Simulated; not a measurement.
## Nb2AlC (P6_3/mmc): electron–phonon coupling and resistivity

Question: is the lattice of Nb2AlC (P6_3/mmc) stable, and if so, what are its coupling constant and resistivity?

Calculated with an electronic-structure code; DFT LDA, scalar-relativistic, plane waves, PAW; PAW set soft_1.

## Step 1: Set-up

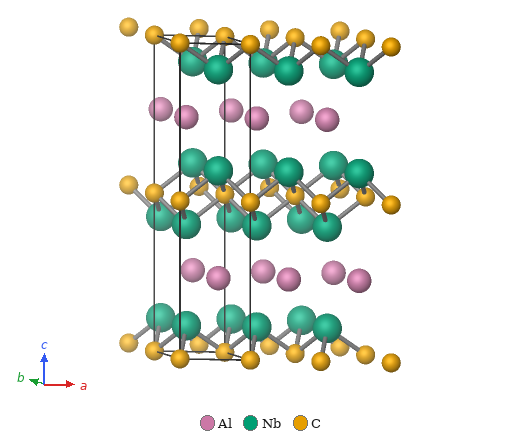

Start, viewed slightly off an axis; aluminium pink, niobium teal, carbon orange. 3×2×1 cells are drawn. Bonds to atoms that aren't drawn are left out. Some periodic images of atoms are drawn too.

## Step 2: Rough relaxation

The start is far from rest, so a relaxation with loose thresholds does the first part.

Input file input.yaml:

```yaml
crystal:
  lattice:
    - [3.1225695162, 0.0, 0.0]
    - [-1.5612847581, 2.7042245261, 0.0]
    - [0.0, 0.0, 13.93806553]
  atoms:
    - { symbol: Al, position: [0.33333333, 0.66666667, 0.75] }
    - { symbol: Al, position: [0.66666667, 0.33333333, 0.25] }
    - { symbol: Nb, position: [0.33333333, 0.66666667, 0.0897486] }
    - { symbol: Nb, position: [0.66666667, 0.33333333, 0.5897486] }
    - { symbol: Nb, position: [0.66666667, 0.33333333, 0.9102514] }
    - { symbol: Nb, position: [0.33333333, 0.66666667, 0.4102514] }
    - { symbol: C, position: [0.0, 0.0, 0.0] }
    - { symbol: C, position: [0.0, 0.0, 0.5] }
kpoints:
  mp_grid: { grid: [9, 9, 2] }
hamiltonian:
  xc: lda
  pseudopotentials: { kind: paw, paw: { folder: soft_1 }, xc_functional: pbe }
scf:
  occupations: { method: gaussian, width: 0.1 }
output:
  forces: true
  stress: true
  eigenvalues: true
relax:
  adjacent_minimum: "off"
  f_tol: 0.05
  max_steps: 80
  cell: { stress_tol: 0.5 }
```

Run with:

```
$ dft run input.yaml --threads 8 --pin off --max-ram 20480MiB --backend cpu --events-out ev --progress --plain --runs-dir out
```

Numbers of over 12 decimals in the logs are rounded to 6 here.

Log:

```text
The last accepted step is kept in <dir> (removed where the run ends without a failure and the disk answers)
Engine: dft, aarch64-unknown-linux-gnu
Pseudopotentials: kind: paw
Pseudopotential: Al, paw, valence charge 3, recommended cutoff 420 eV (normal), soft_1/Al.paw
Pseudopotential: Nb, paw, valence charge 13, recommended cutoff 420 eV (normal), soft_1/Nb.paw
Pseudopotential: C, paw, valence charge 4, recommended cutoff 420 eV (normal), soft_1/C.paw
Functional definition: SPW92
  exchange = slater_x
  correlation = pw_c
Crystal: 8 atoms, lattice volume = 117.695 Å³
Basis set: ecut = 420 eV, 2279 PW (Γ)
Bands: 41, of which v1, the nominal top of the filled ones, is band 33 counted from 1 (32 counted from 0)
Symmetry: 24 space group operations
Space group: P63/mmc (ITA 194), of the structure as read, at distance tolerance 4.9e-5 Å
k-points: 24 of 162
Non-local potential: Al, projectors of the file, l = 0: 2, l = 1: 2, l = 2: 1
Non-local potential: Nb, projectors of the file, l = 0: 3, l = 1: 2, l = 2: 2, l = 3: 1
Non-local potential: C, projectors of the file, l = 0: 2, l = 1: 2, l = 2: 1
PAW form: soft (Blöchl's): semilocal exchange-correlation on the pseudo side does not see the compensation charge
PAW frozen core: Al, regenerated for the run's functional, and the local potential with it (the file was generated under x = pbe(κ = 0.804, μ = 0.219515), c = pbe(β = 0.066725))
PAW frozen core: Nb, regenerated for the run's functional, and the local potential with it (the file was generated under x = pbe(κ = 0.804, μ = 0.219515), c = pbe(β = 0.066725))
PAW frozen core: C, regenerated for the run's functional, and the local potential with it (the file was generated under x = pbe(κ = 0.804, μ = 0.219515), c = pbe(β = 0.066725))
PAW one-centre angular grid: Al, 110 points (default); XC on 64 Gauss nodes
PAW one-centre angular grid: Nb, 590 points (default); XC on 64 Gauss nodes
PAW one-centre angular grid: C, 110 points (default); XC on 64 Gauss nodes
Initial density: superposition of atomic densities (chi_scale 0.1, normalization cell, long waves kept (reshape's long-wave potential 0.28 eV rms))
Initial wavefunctions: pseudopotential atomic-orbital guess
Functional: x = slater, c = lda
SCF iter   1: F=—  HF=-19292.248797 eV  |F-HF|=—  |Δ(HF+E_count)|=         —  Δρ=1.05e-1  dr2=2.11e1  ethr=3.10e-3  ⟨swp⟩=6.2  Hψ=4138  notcnv=0
preconditioner: auto → Kerker (q_TF=auto, 2.478 Å⁻¹)  [metal: Δε(μ)=0.067 eV  Ē_g=6.756 eV  σ=0.100 eV  W_gap=0.35  n_scr=28 (ndim 8)  ℏωp=20.0 eV  f_vac=0.000  D(μ)=4.37/eV (n_scr^D=40)]
SCF iter   2: F=—  HF=-19287.263824 eV  |F-HF|=—  |Δ(HF+E_count)|=    4.98e0  Δρ=3.76e-2  dr2=2.34e0  ethr=3.10e-3  ⟨swp⟩=3.0  Hψ=2111  notcnv=0  defer=61
SCF iter   3: F=—  HF=-19286.732393 eV  |F-HF|=—  |Δ(HF+E_count)|=   5.31e-1  Δρ=1.55e-2  dr2=3.00e-1  ethr=3.10e-3  ⟨swp⟩=2.2  Hψ=1444  notcnv=0  defer=64
SCF iter   4: F=—  HF=-19286.673001 eV  |F-HF|=—  |Δ(HF+E_count)|=   5.94e-2  Δρ=2.05e-3  dr2=6.07e-3  ethr=4.55e-4  ⟨swp⟩=2.0  Hψ=1483  notcnv=0  defer=62
SCF iter   5: F=—  HF=-19286.671705 eV  |F-HF|=—  |Δ(HF+E_count)|=   1.30e-3  Δρ=4.71e-4  dr2=3.75e-4  ethr=9.20e-6  ⟨swp⟩=2.1  Hψ=1387  notcnv=0  defer=61
SCF iter   6: F=—  HF=-19286.671596 eV  |F-HF|=—  |Δ(HF+E_count)|=   1.08e-4  Δρ=5.59e-5  dr2=4.68e-6  ethr=5.69e-7  ⟨swp⟩=2.0  Hψ=1305  notcnv=0  defer=61
SCF iter   7: F=—  HF=-19286.671595 eV  |F-HF|=—  |Δ(HF+E_count)|=   1.31e-6  Δρ=1.16e-5  dr2=2.10e-7  ethr=7.09e-9  ⟨swp⟩=2.2  Hψ=1394  notcnv=0  defer=61
SCF iter   8: F=-19286.671595 eV  HF=-19286.671595 eV  |F-HF|=5.69e-9  |Δ(HF+E_count)|=   4.28e-8  Δρ=2.30e-6  dr2=1.01e-8  ethr=1.52e-10  ⟨swp⟩=11.1  Hψ=4283  notcnv=0
SCF 1 converged in 8 iterations: F = -19286.671595 eV  dr2 = 1.01e-8
  greatest PAW one-centre occupation: 0.997 electrons in one spin orbital (limit 2), on the Nb atom at site 5 (counted from 0), in its partial waves of l = 0
relax step   1: F+E_penalty+E_count = -19286.67159504 eV  Δ(F+E_penalty+E_count) = +0.000e0 eV  max|allowed force component| = 9.236e-1 eV/Å  Δτ_max = 0.0000 Å  P = -9.541 GPa  Ω = 117.695 Å³  (8 SCF iters, dr2 threshold 1.00e-7 eV, accepted)
Crystal: 8 atoms, lattice volume = 108.543 Å³
Basis set: ecut = 420 eV, 2097 PW (Γ)
Initial density: handed on by an earlier stage of this run
Initial wavefunctions: those handed on with the density
iter 1 solved again at ethr=4.02e-4 eV; its pass at ethr=3.10e-3 eV (dr2=2.65e-1 eV) is discarded
SCF iter   1: F=—  HF=-19286.804111 eV  |F-HF|=—  |Δ(HF+E_count)|=         —  Δρ=1.35e-2  dr2=2.87e-1  ethr=4.02e-4  ⟨swp⟩=1.5  Hψ=4715  notcnv=0
preconditioner: auto → Resta (q_TF=auto, 2.511 Å⁻¹)  ε∞=11.5  [insulator: Δε(μ)=0.181 eV  Ē_g=6.423 eV  σ=0.100 eV  W_gap=0.80  n_scr=28 (ndim 8)  ℏωp=20.8 eV  f_vac=0.000  D(μ)=1.56/eV (n_scr^D=6)  ε∞_Penn≈11.5]
SCF iter   2: F=—  HF=-19286.747458 eV  |F-HF|=—  |Δ(HF+E_count)|=   5.67e-2  Δρ=4.83e-3  dr2=3.45e-2  ethr=4.02e-4  ⟨swp⟩=2.0  Hψ=1458  notcnv=0
SCF iter   3: F=—  HF=-19286.739918 eV  |F-HF|=—  |Δ(HF+E_count)|=   7.54e-3  Δρ=9.68e-4  dr2=5.60e-4  ethr=5.23e-5  ⟨swp⟩=2.0  Hψ=1278  notcnv=0
SCF iter   4: F=—  HF=-19286.739844 eV  |F-HF|=—  |Δ(HF+E_count)|=   7.37e-5  Δρ=1.28e-4  dr2=1.18e-5  ethr=8.48e-7  ⟨swp⟩=2.9  Hψ=1800  notcnv=0
iter 5 did not close the SCF: its close was put off for the readings that it lacked (scf_convergence_deferred on its scf_iter line)
SCF iter   5: F=-19286.739842 eV  HF=-19286.739842 eV  |F-HF|=4.33e-7  |Δ(HF+E_count)|=   2.03e-6  Δρ=1.99e-5  dr2=5.62e-7  ethr=1.79e-8  ⟨swp⟩=2.0  Hψ=1384  notcnv=0
SCF iter   6: F=-19286.739842 eV  HF=-19286.739842 eV  |F-HF|=8.11e-9  |Δ(HF+E_count)|=   1.17e-7  Δρ=3.67e-6  dr2=1.59e-8  ethr=8.52e-10  ⟨swp⟩=3.8  Hψ=3865  notcnv=0
SCF 2 converged in 6 iterations: F = -19286.739842 eV  dr2 = 1.59e-8
relax step   2: F+E_penalty+E_count = -19286.73984216 eV  Δ(F+E_penalty+E_count) = -6.825e-2 eV  max|allowed force component| = 2.937e-1 eV/Å  Δτ_max = 0.0108 Å  P = +9.202 GPa  Ω = 108.543 Å³  energy of the carried Pulay correction = +4.215e-3 eV  (6 SCF iters, dr2 threshold 8.00e-7 eV, accepted)
Crystal: 8 atoms, lattice volume = 113.514 Å³
Basis set: ecut = 420 eV, 2217 PW (Γ)
iter 1 solved again at ethr=7.10e-5 eV; its pass at ethr=3.10e-3 eV (dr2=4.68e-2 eV) is discarded
SCF iter   1: F=—  HF=-19286.867242 eV  |F-HF|=—  |Δ(HF+E_count)|=         —  Δρ=5.87e-3  dr2=4.86e-2  ethr=7.10e-5  ⟨swp⟩=1.0  Hψ=4606  notcnv=0
preconditioner: auto → Resta (q_TF=auto, 2.493 Å⁻¹)  ε∞=12.0  [insulator: Δε(μ)=0.203 eV  Ē_g=6.138 eV  σ=0.100 eV  W_gap=0.84  n_scr=28 (ndim 8)  ℏωp=20.3 eV  f_vac=0.000  D(μ)=1.21/eV (n_scr^D=6)  ε∞_Penn≈12.0]
SCF iter   2: F=—  HF=-19286.856128 eV  |F-HF|=—  |Δ(HF+E_count)|=   1.11e-2  Δρ=2.33e-3  dr2=7.01e-3  ethr=7.10e-5  ⟨swp⟩=2.0  Hψ=1232  notcnv=0
SCF iter   3: F=—  HF=-19286.854418 eV  |F-HF|=—  |Δ(HF+E_count)|=   1.71e-3  Δρ=5.20e-4  dr2=2.68e-4  ethr=1.06e-5  ⟨swp⟩=2.0  Hψ=1370  notcnv=0
SCF iter   4: F=—  HF=-19286.854374 eV  |F-HF|=—  |Δ(HF+E_count)|=   4.42e-5  Δρ=6.43e-5  dr2=4.62e-6  ethr=4.05e-7  ⟨swp⟩=2.9  Hψ=1793  notcnv=0
iter 5 did not close the SCF: its close was put off for the readings that it lacked (scf_convergence_deferred on its scf_iter line)
SCF iter   5: F=-19286.854373 eV  HF=-19286.854373 eV  |F-HF|=6.52e-8  |Δ(HF+E_count)|=   4.35e-7  Δρ=8.29e-6  dr2=9.80e-8  ethr=7.00e-9  ⟨swp⟩=2.0  Hψ=1210  notcnv=0
SCF iter   6: F=-19286.854373 eV  HF=-19286.854373 eV  |F-HF|=3.42e-10  |Δ(HF+E_count)|=   1.42e-8  Δρ=2.34e-6  dr2=4.05e-9  ethr=1.49e-10  ⟨swp⟩=3.0  Hψ=3279  notcnv=0
SCF 3 converged in 6 iterations: F = -19286.854373 eV  dr2 = 4.05e-9
relax step   3: F+E_penalty+E_count = -19286.85437333 eV  Δ(F+E_penalty+E_count) = -1.145e-1 eV  max|allowed force component| = 7.075e-2 eV/Å  Δτ_max = 0.0122 Å  P = -0.718 GPa  Ω = 113.514 Å³  energy of the carried Pulay correction = +1.884e-3 eV  (6 SCF iters, dr2 threshold 8.00e-7 eV, accepted)
[...]
relax step   4: F+E_penalty+E_count = -19286.85760820 eV  Δ(F+E_penalty+E_count) = -3.235e-3 eV  max|allowed force component| = 1.134e-2 eV/Å  Δτ_max = 0.0045 Å  P = -0.053 GPa  Ω = 113.011 Å³  energy of the carried Pulay correction = +2.115e-3 eV  (6 SCF iters, dr2 threshold 8.00e-7 eV, accepted)
Initial wavefunctions: pseudopotential atomic-orbital guess (no wavefunctions were taken with the density)
iter 1 solved again at ethr=9.80e-9 eV; its pass at ethr=3.10e-3 eV (dr2=6.47e-6 eV) is discarded
SCF iter   1: F=—  HF=-19286.855920 eV  |F-HF|=—  |Δ(HF+E_count)|=         —  Δρ=6.15e-5  dr2=5.89e-7  ethr=9.80e-9  ⟨swp⟩=3.6  Hψ=6954  notcnv=0
preconditioner: auto → Resta (q_TF=auto, 2.494 Å⁻¹)  ε∞=11.9  [insulator: Δε(μ)=0.168 eV  Ē_g=6.179 eV  σ=0.100 eV  W_gap=0.76  n_scr=28 (ndim 8)  ℏωp=20.4 eV  f_vac=0.000  D(μ)=1.53/eV (n_scr^D=6)  ε∞_Penn≈11.9]
SCF iter   2: F=—  HF=-19286.855921 eV  |F-HF|=—  |Δ(HF+E_count)|=   1.25e-6  Δρ=3.21e-5  dr2=1.26e-7  ethr=8.92e-10  ⟨swp⟩=2.0  Hψ=1216  notcnv=0
iter 3 did not close the SCF: its close was put off for the readings that it lacked (scf_convergence_deferred on its scf_iter line)
SCF iter   3: F=-19286.855921 eV  HF=-19286.855921 eV  |F-HF|=2.01e-9  |Δ(HF+E_count)|=   1.63e-7  Δρ=3.69e-6  dr2=1.93e-9  ethr=1.92e-10  ⟨swp⟩=2.0  Hψ=1208  notcnv=0
iter 4 did not close the SCF: its close was put off for the readings that it lacked (scf_convergence_deferred on its scf_iter line)
SCF iter   4: F=-19286.855921 eV  HF=-19286.855921 eV  |F-HF|=3.64e-12  |Δ(HF+E_count)|=   2.05e-9  Δρ=1.53e-7  dr2=1.08e-11  ethr=2.92e-12  ⟨swp⟩=1.5  Hψ=1029  notcnv=0
iter 5 did not close the SCF: its close was put off for the readings that it lacked (scf_convergence_deferred on its scf_iter line)
SCF iter   5: F=-19286.855921 eV  HF=-19286.855921 eV  |F-HF|=7.28e-12  |Δ(HF+E_count)|=  7.28e-12  Δρ=2.68e-8  dr2=1.09e-12  ethr=1.00e-12  ⟨swp⟩=1.0  Hψ=984  notcnv=0
iter 6 did not close the SCF: its close was put off for the readings that it lacked (scf_convergence_deferred on its scf_iter line)
SCF iter   6: F=-19286.855921 eV  HF=-19286.855921 eV  |F-HF|=0.00e0  |Δ(HF+E_count)|=    0.00e0  Δρ=7.64e-9  dr2=7.38e-14  ethr=1.00e-12  ⟨swp⟩=1.0  Hψ=984  notcnv=0
SCF iter   7: F=-19286.855921 eV  HF=-19286.855921 eV  |F-HF|=0.00e0  |Δ(HF+E_count)|=    0.00e0  Δρ=2.87e-9  dr2=1.12e-14  ethr=1.00e-12  ⟨swp⟩=1.0  Hψ=2084  notcnv=0
SCF 5 converged in 7 iterations: F = -19286.855921 eV  dr2 = 1.12e-14
relax step   5: F+E_penalty+E_count = -19286.85592145 eV  Δ(F+E_penalty+E_count) = +1.687e-3 eV  max|allowed force component| = 1.127e-2 eV/Å  Δτ_max = 0.0000 Å  P = -0.079 GPa  Ω = 113.011 Å³  stress off target by 3.03e-1 GPa  SCF on the basis re-selected at this cell (its energy is not comparable with the rows above)  (7 SCF iters)
basis re-selected at this cell: Δ(F+E_penalty+E_count) = +1.687e-3 eV, ΔP = -0.026 GPa vs the last step (what re-selecting the basis moved, of the pressure what is left beyond the Pulay correction that the steps carried, after the strain that the cell walked since its last selection, with what the two solves' SCF thresholds leave and, on support functions, any second-order correction that the steps lacked; it is no m [...]
SCF converged after 7 iterations
Free energy (F): -19286.855921 eV
Harris-Foulkes:  -19286.855921 eV  (|F-HF|=0.00e0)
Internal energy: -19286.848289 eV  (E = F + TS)
E sigma→0 (E₀):  -19286.852105 eV
Entropy (-TS):   -0.007633 eV (-0.954 meV/atom)
Fermi energy:    15.036020 eV
--- Per-component energies (eV) ---
  E_band       = -337.269076
  E_kinetic    = 1721.606659
  E_local      = -4762.550116  (includes V_loc(G=0)·N_el)
  E_nonlocal   = 462.535204
  E_hartree    = 1865.528931
  E_xc         = -832.876208
  E_vxc        = -983.501674  (∫ρ·V_xc dr)
  E_paw        = -12969.014611  (= ΣΔE_a)
  E_vpaw       = -506.417196  (= ΣTr[D̂ρ^β])
  E_aug_tail   = 0.000185  (compensation charges beyond the density's cutoff)
  E_ewald      = -4774.018206
  E_core_change = 1.939873  (= ΣΔE_core)
  E_smearing   = -0.007633  (= −TS)
  E_closure    = 0.000000  (closes the sum)
  Σ components = -19286.855921   (vs F -19286.855921, Δ=0.00e0)
--- Forces (eV/Å), atoms counted from 1 ---
  atom   1  Al     0.00000000     0.00000000    -0.00000000
  atom   2  Al     0.00000000    -0.00000000     0.00000000
  atom   3  Nb    -0.00000000     0.00000000    -0.01126615
  atom   4  Nb     0.00000000    -0.00000000    -0.01126615
  atom   5  Nb     0.00000000    -0.00000000     0.01126615
  atom   6  Nb    -0.00000000     0.00000000     0.01126615
  atom   7  C     -0.00000000    -0.00000000    -0.00000000
  atom   8  C     -0.00000000    -0.00000000     0.00000000
  max |Σ_I F_I| component: 3.24e-17 eV/Å
--- Stress (GPa, compression-positive) ---
       -0.270560      -0.000000       0.000000
       -0.000000      -0.270560      -0.000000
        0.000000      -0.000000       0.302709
  P = ⅓ Tr σ = -0.0795 GPa (-0.795 kbar)
--- Band table (eV; the first three rows and the last of 24) ---
  k-point 0: bands = [... 29 lower, 14.1859, 14.6469, 14.6469, 14.6793, 14.6793, 16.0904, 16.0904, 16.2047, ... 4 higher]
  k-point 1: bands = [... 29 lower, 14.0044, 14.6629, 14.6629, 14.6629, 14.6629, 16.1448, 16.1448, 16.1448, ... 4 higher]
  k-point 2: bands = [... 29 lower, 14.1279, 14.1365, 14.4398, 14.9023, 14.9473, 15.3366, 15.9163, 15.9594, ... 4 higher]
  k-point 23: bands = [... 29 lower, 12.8889, 13.5322, 13.5322, 14.1106, 14.1106, 16.0973, 16.0973, 17.1128, ... 4 higher]
--- Relaxed structure (4 steps of the walk, 4 accepted, 1 SCFs on fresh bases) ---
  F+E_penalty+E_count = -19286.85592145 eV   max|allowed force component| = 1.127e-2 eV/Å   (the final SCF, on the basis selected at the relaxed cell)
  cell:  # Å, volume = 113.0108 Å³
    - [3.088204, 0, 1.6937356773163137e-18]
    - [-1.544102, 2.674463, -8.468678386581578e-19]
    - [7.560247654539135e-18, 0, 13.682882]
  atoms:
    - { symbol: Al, position: [0.333333, 0.666667, 0.750000] }
    - { symbol: Al, position: [0.666667, 0.333333, 0.250000] }
    - { symbol: Nb, position: [0.333333, 0.666667, 0.088418] }
    - { symbol: Nb, position: [0.666667, 0.333333, 0.588418] }
    - { symbol: Nb, position: [0.666667, 0.333333, 0.911582] }
    - { symbol: Nb, position: [0.333333, 0.666667, 0.411582] }
    - { symbol: C, position: [0, 0, 0] }
    - { symbol: C, position: [0, 0, 0.500000] }
```

Run time: 5.3 s. Hardware: 8 threads of Arm Neoverse V2, shared host; peak memory 0.59 GiB; 36 s of CPU time.

Relaxation path:

| step | energy less that of the first step (eV) | largest force component (eV/Å) | pressure (GPa) | volume (Å³) |
| --- | --- | --- | --- | --- |
| 1 | 0.0000 | 0.9236 | -9.54 | 117.69 |
| 2 | -0.0682 | 0.2937 | 9.20 | 108.54 |
| 3 | -0.1828 | 0.0708 | -0.72 | 113.51 |
| 4 | -0.1860 | 0.0113 | -0.05 | 113.01 |
| 5* | -0.1843 | 0.0113 | -0.08 | 113.01 |

Relaxation steps marked * repeat the geometry before them on a plane-wave basis chosen anew for their cell, so energy and pressure can jump there.

The run keeps the 24 symmetry operations that it works with, so distortions that break them were not tested.

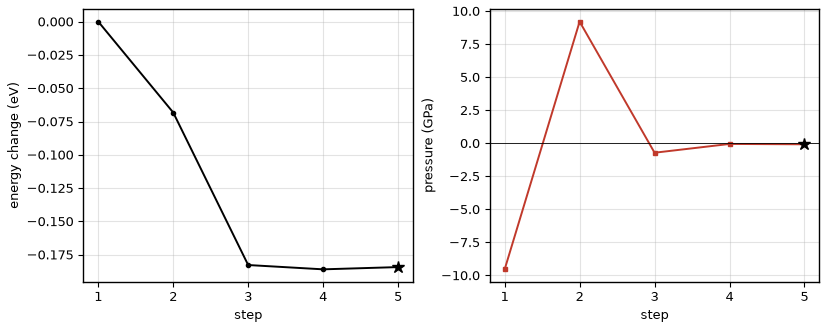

Energy and pressure along the relaxation. Stars mark steps on a basis chosen anew.

| conventional cell, symmetrised | before | after | change |
| --- | --- | --- | --- |
| a (Å) | 3.123 | 3.088 | -1.1 % |
| b (Å) | 3.123 | 3.088 | -1.1 % |
| c (Å) | 13.938 | 13.683 | -1.8 % |
| volume (Å³/atom) | 14.71 | 14.13 | -4.0 % |

The atoms that moved most (Å, as changes of fractional coordinates times the final cell):

| atom | dx | dy | dz | length |
| --- | --- | --- | --- | --- |
| Nb4 | 0.000 | 0.000 | -0.018 | 0.018 |
| Nb3 | 0.000 | 0.000 | -0.018 | 0.018 |
| Nb5 | 0.000 | 0.000 | 0.018 | 0.018 |
| Nb6 | 0.000 | 0.000 | 0.018 | 0.018 |

Numbers from this step:

```
pressure          : -0.07947 GPa
volume per atom   : 14.13 Å³/atom
metallic on mesh  : yes
gap on the k-mesh : 0 eV
```

The largest force is now 0.011 eV/Å and the largest stress component 0.30 GPa.

## Step 3: Relaxation

The structure is brought to rest under this functional.

input.yaml, the sections that differ from step 2:

```yaml
crystal:
  lattice:
    - [3.0882037607, 0.0, 0.0]
    - [-1.5441018803, 2.6744629088, 0.0]
    - [0.0, 0.0, 13.6828823816]
  atoms:
    - { symbol: Al, position: [0.3333333333, 0.6666666667, 0.75] }
    - { symbol: Al, position: [0.6666666667, 0.3333333333, 0.25] }
    - { symbol: Nb, position: [0.3333333333, 0.6666666667, 0.0884175415] }
    - { symbol: Nb, position: [0.6666666667, 0.3333333333, 0.5884175415] }
    - { symbol: Nb, position: [0.6666666667, 0.3333333333, 0.9115824585] }
    - { symbol: Nb, position: [0.3333333333, 0.6666666667, 0.4115824585] }
    - { symbol: C, position: [0.0, 0.0, 0.0] }
    - { symbol: C, position: [0.0, 0.0, 0.5] }
relax:
  adjacent_minimum: "off"
  f_tol: 0.005
  max_steps: 80
  cell: { stress_tol: 0.05 }
# kpoints, hamiltonian, scf, output: as in step 2
```

Log:

```text
[the first part of the log is left out]
  atom   2  Al     0.00000000    -0.00000000    -0.00000000
  atom   3  Nb    -0.00000000     0.00000000     0.00002377
  atom   4  Nb     0.00000000    -0.00000000     0.00002377
  atom   5  Nb     0.00000000    -0.00000000    -0.00002377
  atom   6  Nb    -0.00000000     0.00000000    -0.00002377
  atom   7  C      0.00000000     0.00000000    -0.00000000
  atom   8  C      0.00000000     0.00000000     0.00000000
  max |Σ_I F_I| component: 5.32e-17 eV/Å
--- Stress (GPa, compression-positive) ---
[...]
cell:  # Å, volume = 113.0019 Å³
    - [3.084778, -2.883558426912906e-11, 0]
    - [-1.542389, 2.671496, 0]
    - [0, 0, 13.712210]
  atoms:
    - { symbol: Al, position: [0.333333, 0.666667, 0.750000] }
    - { symbol: Al, position: [0.666667, 0.333333, 0.250000] }
    - { symbol: Nb, position: [0.333333, 0.666667, 0.088355] }
    - { symbol: Nb, position: [0.666667, 0.333333, 0.588355] }
    - { symbol: Nb, position: [0.666667, 0.333333, 0.911645] }
    - { symbol: Nb, position: [0.333333, 0.666667, 0.411645] }
    - { symbol: C, position: [0, 0, 0] }
    - { symbol: C, position: [0, 0, 0.500000] }
[key lines of the parts left out:]
P = ⅓ Tr σ = -0.0200 GPa (-0.200 kbar)
```

The job ended after 4.2 s (8 threads; peak memory 0.57 GiB; 28 s of CPU time).

The steps of the relaxation:

| step | energy less that of the first step (eV) | largest force component (eV/Å) | pressure (GPa) | volume (Å³) |
| --- | --- | --- | --- | --- |
| 1 | 0.0000 | 0.0112 | -0.08 | 113.01 |
| 2 | -0.0001 | 0.0104 | 0.04 | 112.96 |
| 3 | -0.0005 | 0.0000 | -0.02 | 113.00 |
| 4 | -0.0004 | 0.0000 | -0.02 | 113.00 |

The log counts 1 steps on a newly chosen plane-wave basis, not all of them marked here; energy and pressure can jump at such steps.

| conventional cell, symmetrised | before | after | change |
| --- | --- | --- | --- |
| a (Å) | 3.088 | 3.085 | -0.1 % |
| b (Å) | 3.088 | 3.085 | -0.1 % |
| c (Å) | 13.683 | 13.712 | +0.2 % |
| volume (Å³/atom) | 14.13 | 14.13 | -0.0 % |

This step gave:

| Quantity | Value |
| --- | --- |
| pressure | -0.02001 GPa |

The largest force is now 2.4e-5 eV/Å and the largest stress component 0.022 GPa.

[end of part 1 of 3]

[Logs are printed without paths, hosts, clocks, repeated set-up lines and the standing remarks that a program may print on its own settings, such as how far it seeks lower states.]

[Hosts, paths, dates, database ids (printed as entryN), source tags and the programs' standing remarks are cut or masked in the printed files.]
